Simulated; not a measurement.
# Magnetic order in a calculation of EuZn₂P₂

EuZn₂P₂ in the trigonal space group P3̄m1. Collinear spins, PBEsol+U. Arrows show the moments; their direction in space is only a way to draw them. Other atoms are drawn small. Thin lines mark a cell that repeats in the calculation.

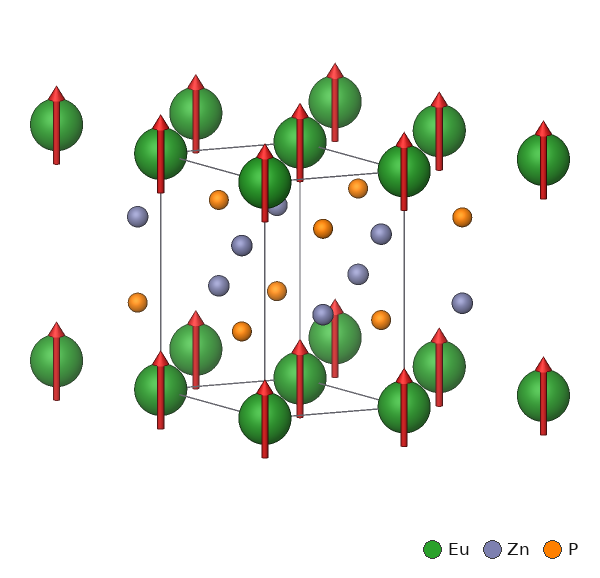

The Eu atoms carry 6.85 μB each, as the program attributes them to the atoms. The cell that ran holds one such atom, so the moments of all Eu atoms are parallel by construction. Whether this order is the lowest in energy takes runs of other orders to tell.

Measured cost: 1.9 min on 4 threads of Arm Neoverse V1, shared host (SCF and magnetic anisotropy, from a saved state, PBEsol+U, spin-polarised, EuZn2P2, 5 atoms, k-mesh 10×10×6, cutoff 420 eV). The earlier runs whose files it reads are not counted.
